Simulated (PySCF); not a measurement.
**BBrH2 (SMILES BBr): SVWN5/STO-3G**

What is the vertical ionisation energy of BBrH2 at SVWN5/STO-3G? Input form: a Python script.

The results are computed with PySCF 2.14.0.

## Step 1: The molecule

BBrH2: 4 atoms, total charge 0, spin state singlet. As SMILES, `BBr`. Geometry: relaxed at PBE0-D4/def2-TZVP.

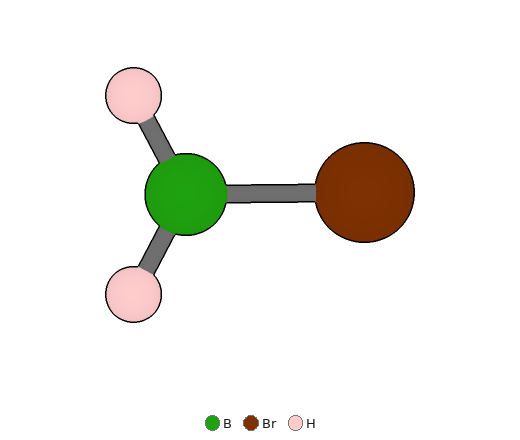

Viewed from a chosen angle; boron green, bromine brown, hydrogen pink.

## Step 2: A single-point energy at SVWN5/STO-3G

input.py

```python
# BBr
from pyscf import gto, dft

mol = gto.M(
    atom=[
    ('B', (-0.153900, 0.025000, -0.096900)),
    ('Br', (1.470100, -0.363400, 0.790800)),
    ('H', (-1.111200, -0.617300, 0.191700)),
    ('H', (-0.149500, 0.895400, -0.905900)),
],
    charge=0,
    verbose=3,
    basis='sto-3g',
    max_memory=1860,
)

myscf = dft.RKS(mol)
myscf.xc = 'svwn'
myscf.grids.level = 5
myscf.conv_tol = 1e-10
myscf.kernel()
if not myscf.converged:
    myscf = myscf.newton().run(myscf.mo_coeff, myscf.mo_occ)

etot = myscf.e_tot
print('E(%s) = %.9f' % ('SVWN5', etot))
```

Command:

```
OMP_NUM_THREADS=1 python input.py
```

The program printed:

```text
converged SCF energy = -2567.68212098898
E(SVWN5) = -2567.682120989
```

Run time: 1.8 s. Hardware: 1 thread of Intel Xeon 6975P-C (Granite Rapids), shared host; peak memory 0.14 GiB.

## Step 3: The doublet cation, same level

geometry.xyz

```xyz
4

B     -0.153900     0.025000    -0.096900
Br     1.470100    -0.363400     0.790800
H     -1.111200    -0.617300     0.191700
H     -0.149500     0.895400    -0.905900
```

input.py

```python
from pyscf import gto, dft

mol = gto.M(
    atom='geometry.xyz',
    max_memory=1860,
    charge=1,
    spin=1,
    verbose=4,
    basis='sto-3g',
)

ks = dft.UKS(mol)
ks.xc = 'svwn'
ks.conv_tol = 1e-10
ks.grids.level = 5
ks.kernel()
if not ks.converged:
    ks = ks.newton().run(ks.mo_coeff, ks.mo_occ)

etot = ks.e_tot
print(f'total energy: {etot:.8f} hartree')
```

Command:

```
OMP_NUM_THREADS=1 python input.py
```

The program printed:

```text
PySCF version 2.14.0

[INPUT] num. atoms = 4
[INPUT] num. electrons = 41
[INPUT] charge = 1
[INPUT] spin (= nelec alpha-beta = 2S) = 1
[INPUT] symmetry False subgroup None
[INPUT] Mole.unit = angstrom
[INPUT] Symbol           X                Y                Z      unit          X                Y                Z       unit  Magmom
[INPUT]  1 B     -0.153900000000   0.025000000000  -0.096900000000 AA   -0.290828850571   0.047243153114  -0.183114461470 Bohr   0.0
[INPUT]  2 Br     1.470100000000  -0.363400000000   0.790800000000 AA    2.778086375723  -0.686726473667   1.494395419306 Bohr   0.0
[INPUT]  3 H     -1.111200000000  -0.617300000000   0.191700000000 AA   -2.099863669617  -1.166527936694   0.362260498079 Bohr   0.0
[INPUT]  4 H     -0.149500000000   0.895400000000  -0.905900000000 AA   -0.282514055622   1.692060771936  -1.711902896243 Bohr   0.0

nuclear repulsion = 67.5893265618627
number of shells = 13
number of NR pGTOs = 75
number of NR cGTOs = 25
basis = sto-3g
ecp = {}

******** <class 'pyscf.dft.uks.UKS'> ********
method = UKS
initial guess = minao
damping factor = 0
level_shift factor = 0
DIIS = <class 'pyscf.scf.diis.CDIIS'>
diis_start_cycle = 1
diis_space = 8
diis_damp = 0
SCF conv_tol = 1e-10
SCF conv_tol_grad = None
SCF max_cycles = 50
direct_scf = True
direct_scf_tol = 1e-13
number electrons alpha = 21  beta = 20
XC library pyscf.dft.libxc version 7.0.0
    S. Lehtola, C. Steigemann, M. J.T. Oliveira, and M. A.L. Marques.,  SoftwareX 7, 1–5 (2018)
XC functionals = svwn
    P. A. M. Dirac.,  Math. Proc. Cambridge Philos. Soc. 26, 376 (1930)
    F. Bloch.,  Z. Phys. 57, 545 (1929)
    S. H. Vosko, L. Wilk, and M. Nusair.,  Can. J. Phys. 58, 1200 (1980)
radial grids:
    Treutler-Ahlrichs [JCP 102, 346 (1995); DOI:10.1063/1.469408] (M4) radial grids

becke partition: Becke, JCP 88, 2547 (1988); DOI:10.1063/1.454033
pruning grids: <function nwchem_prune>
grids dens level: 5
symmetrized grids: False
atomic radii adjust function: <function treutler_atomic_radii_adjust>
small_rho_cutoff = 0
Set gradient conv threshold to 1e-05
tot grids = 134976
init E= -2564.23651950703
[... the frontier-level lines of each cycle are left out ...]

cycle= 1 E= -2567.15427547816  delta_E= -2.92  |g|= 0.372  |ddm|= 1.54
cycle= 2 E= -2565.54434311092  delta_E= 1.61  |g|= 1.24  |ddm|=  2.6
cycle= 3 E= -2567.33217841999  delta_E= -1.79  |g|= 0.122  |ddm|= 1.98
cycle= 4 E= -2567.35172340152  delta_E= -0.0195  |g|= 0.0256  |ddm|= 0.301
cycle= 5 E= -2567.35184161202  delta_E= -0.000118  |g|= 0.0189  |ddm|= 0.0533
cycle= 6 E= -2567.35218282759  delta_E= -0.000341  |g|= 0.007  |ddm|= 0.0229
cycle= 7 E= -2567.35223858201  delta_E= -5.58e-05  |g|= 0.000633  |ddm|= 0.0128
cycle= 8 E= -2567.35223904377  delta_E= -4.62e-07  |g|= 6.06e-05  |ddm|= 0.00117
cycle= 9 E= -2567.35223904769  delta_E= -3.92e-09  |g|= 3.32e-06  |ddm|= 0.000122
cycle= 10 E= -2567.35223904771  delta_E= -1.64e-11  |g|= 3.15e-07  |ddm|= 7.01e-06
Extra cycle  E= -2567.3522390477  delta_E= 6.37e-12  |g|= 5.45e-07  |ddm|= 1.91e-06
converged SCF energy = -2567.3522390477  <S^2> = 0.75072805  2S+1 = 2.0007279
total energy: -2567.35223905 hartree
```

Run time: 1.9 s. Hardware: 1 thread of Intel Xeon 6975P-C (Granite Rapids), shared host; peak memory 0.14 GiB.

## Step 4: What came out

At SVWN5/STO-3G:

| quantity | value |
| --- | --- |
| singlet BBrH2: total energy | -2567.68212 Eh |
| singlet BBrH2: dipole moment | 0.00 D |
| singlet BBrH2: HOMO energy | -4.28 eV |
| singlet BBrH2: LUMO energy | -0.20 eV |
| singlet BBrH2: HOMO–LUMO gap | 4.07 eV |
| doublet cation: total energy | -2567.35224 Eh |
| doublet cation: HOMO energy (highest over α and β) | -14.47 eV |
| doublet cation: LUMO energy (lowest over α and β) | -13.52 eV |
| doublet cation: ⟨S²⟩ | 0.751 |
| vertical ionisation energy (to the doublet cation) | 8.977 eV |

**Reading.** Removing an electron at fixed nuclei costs 8.98 eV (866 kJ/mol). The negative HOMO energy of the first species, 4.28 eV, lies 4.70 eV below that difference. Mulliken charges (doublet cation) run from +0.11 on B1 to +0.61 on Br2; they depend strongly on the basis.
